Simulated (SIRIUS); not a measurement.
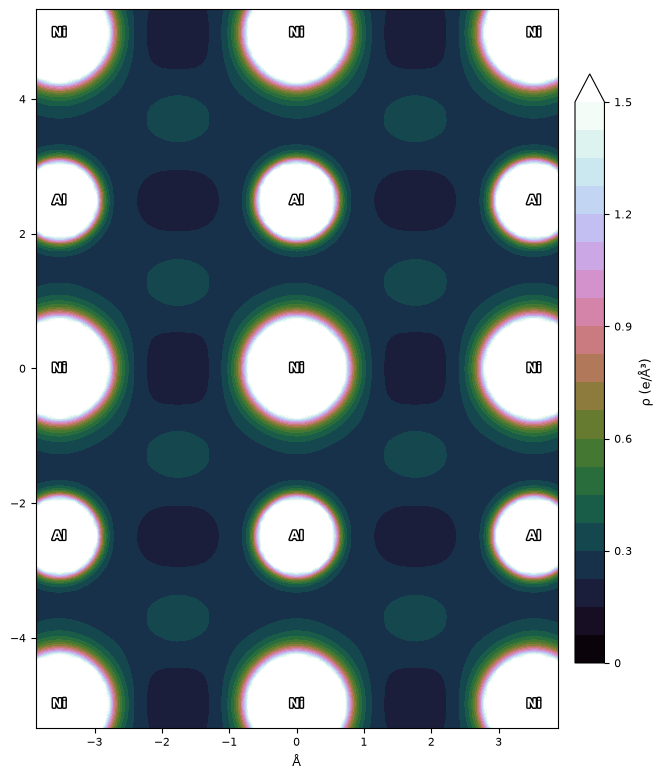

The picture shows: AlNi3. Electron density on the (110) plane of the conventional cell.

Space group Pm-3m; a structure from a database of computed crystals, not necessarily the ambient phase; spin-polarised.

Computed with Kohn-Sham DFT of a periodic cell, PBE, all-electron FP-LAPW (SIRIUS 7.12.0).

Question: What do the fields say about this system?

Answer:
- The section cuts through Ni and Al sites.
- Al–Ni (2.49 Å): the density is about 0.3 e/Å³ at the midpoint, with its minimum of 0.27 e/Å³ about 1.0 Å from Al.
- Between the atoms the lowest density in this plane is 0.18 e/Å³.

Time and hardware: the PBE band structure behind this (4 atoms in its input) took 3.8 min (wall time) on one thread of Arm Neoverse V1. The host was shared with other jobs, which can slow a run.
